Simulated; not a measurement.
**A Fermi-surface study of K$_{3}$Rb (space group Fm-3m, No. 225)**

```
K Rb
1.0
     0.00000    5.45210    5.45210
     5.45210    0.00000    5.45210
     5.45210    5.45210    0.00000
K Rb
3 1
Direct
  0.25000 0.25000 0.25000
  0.75000 0.75000 0.75000
  0.50000 0.50000 0.50000
  0.00000 0.00000 0.00000
```

These are results of DFT LDA, scalar-relativistic, plane waves, PAW; levels and slopes on a dense k mesh at the converged density, not measurements. No spin polarisation. The levels come from a k mesh of 20×20×20 points. Cell and positions as given, without relaxation. The cell comes from a database of computed structures, not from a measurement.

Part 1: The sheets

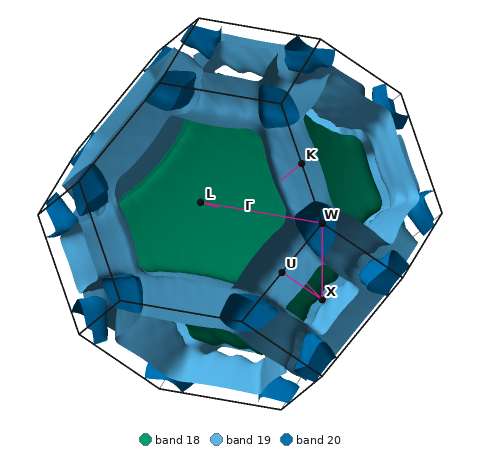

Computed Fermi surface of this crystal. Each colour is one band. The brighter face of a sheet looks towards empty states.

Question: Describe the Fermi surface sheet by sheet.

Answer: Three bands cross the Fermi level; this is a three-dimensional metal.

Band 18: one hole pocket centred at Γ (27 % of the zone).
Band 19: an open electron network that joins neighbouring zones in all directions (24 % of the zone).
Band 20: six electron pockets centred at W (each 0.50 % of the zone).
A pocket cut by a face of the zone is counted once with the part on the opposite face.

Question: What does the calculation give for N(E_F) and the Drude plasma frequency?

Answer: The density of states at the Fermi level is 3.3 states/eV per primitive cell. The intraband plasma frequency is 3.4 eV in all directions.

Part 2: Weight on the atoms

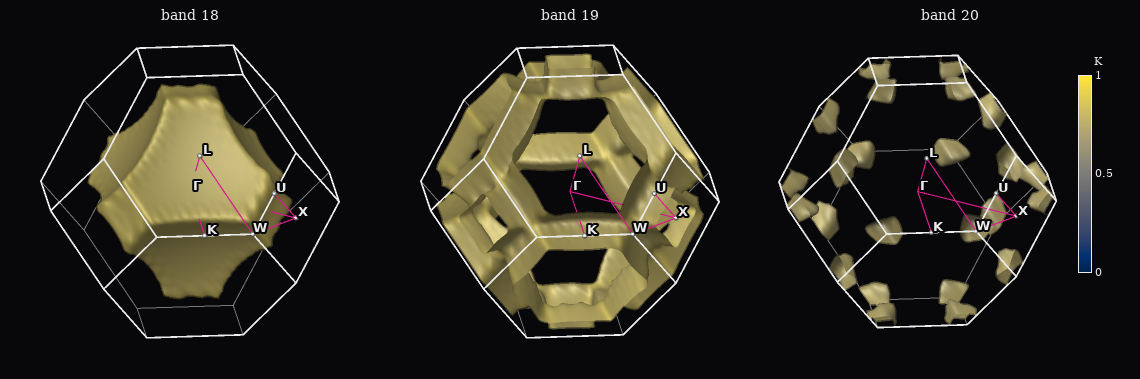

Fermi surface of this crystal, coloured by the weight of the states on K (Voronoi cells).

Question: How much K character do the sheets have, and what else?

Answer: Band 18: K (79 %) and Rb (21 %). Band 19: K (78 %) and Rb (22 %). Band 20: K (72 %) and Rb (28 %).

Part 3: Cuts and bands

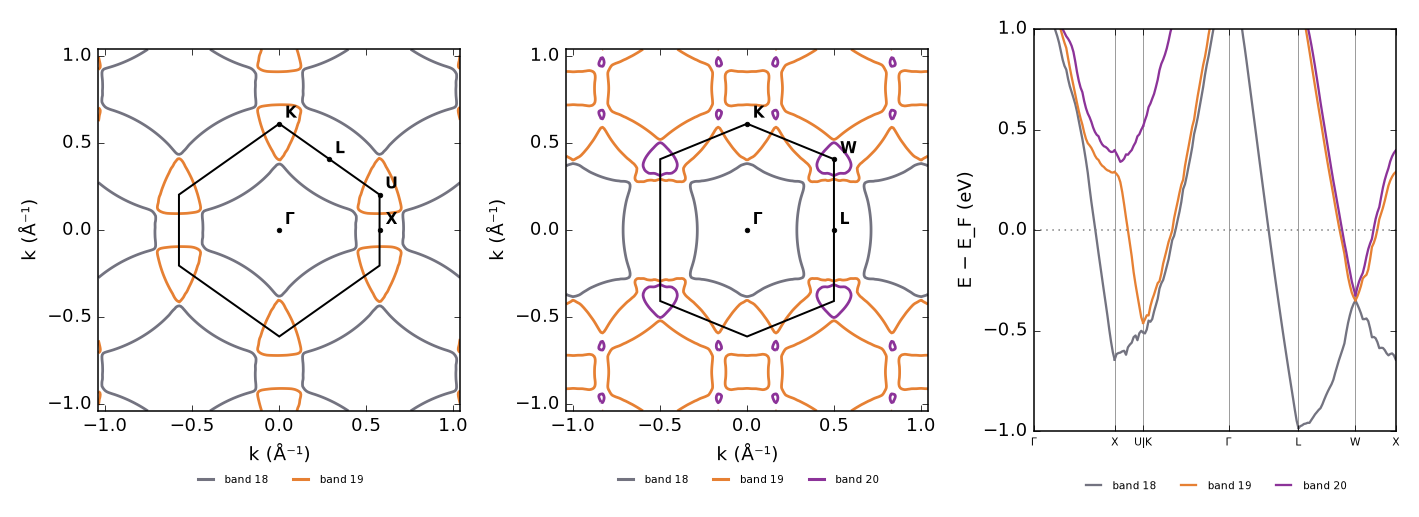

This crystal: cuts through the Fermi surface in the plane through Γ, X and L and the plane through Γ, L and W, and the bands that cross the Fermi level.

Question: Give each band's level at the labelled points, in eV from the Fermi level.

Answer:
```json
{"band": "band 18", "Γ": "above", "X": "−0.64", "L": "−0.98", "W": "−0.35"}
{"band": "band 19", "Γ": "above", "X": "+0.29", "L": "above", "W": "−0.35"}
{"band": "band 20", "Γ": "above", "X": "+0.40", "L": "above", "W": "−0.32"}
```

Negative values are filled states; "above" and "below" lie outside the plotted window.

Spin-orbit coupling is left out; with Rb it can split, shift or remove sheets. Necks and pockets thinner than about two mesh steps aren't resolved, so separate pockets may in truth be joined.

Time for the whole run: 78 s on 1 thread of Intel(R) Xeon(R) Platinum 8375C CPU @ 2.90GHz (Ice Lake) (shared host), peak memory 1.2 GiB.
